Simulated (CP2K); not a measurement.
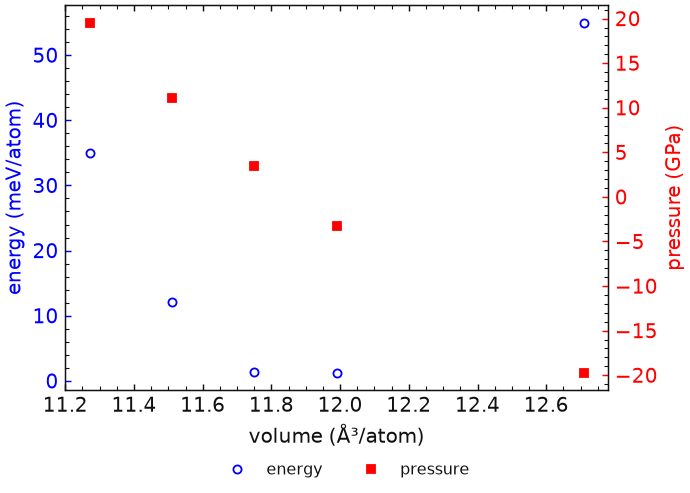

The plot gives the computed energy and pressure against volume for Mo₂N, space group R-3m (No. 166).

Cell as given: a = 5.272 Å, b = 5.272 Å, c = 5.272 Å, α = 31.72°, β = 31.72°, γ = 31.72°; 3 atoms.

How it was computed, with CP2K 2026.2: DFT in Gaussian orbitals with a plane-wave density, no spin polarisation; energies at scaled volumes of the given cell, shape and fractions fixed, counted from the fit's minimum, third-order Birch-Murnaghan fit. Level: PBEsol.

k mesh 11×11×11; occupations Fermi–Dirac; smearing width 0.05 eV; potentials GTH PBE with UZH TZVP basis; density cutoff 6123 eV; program settings ngrids 4, basis sets Mo TZVP-MOLOPT-PBE-GTH-q14, basis sets N TZVP-MOLOPT-PBE-GTH-q5, cutoff ry 450 Ry, rel cutoff ry 60 Ry.

The points at volume 12.23 Å³/atom and 12.47 Å³/atom are left out of the plot. What values does the calculation give there?

| volume (Å³/atom) | energy (meV/atom) | pressure (GPa) |
| --- | --- | --- |
| 12.23 | 10.82 | −9.39 |
| 12.47 | 29.04 | −14.85 |

Note: shape and atomic fractions are frozen while scaling, which makes layered, chain and framework solids too stiff.

Cost: the PBEsol equation of state behind this (3 atoms in its input) needed 35 min of wall time on one thread of Arm Neoverse V2. The host was shared with other jobs, which can slow a run.
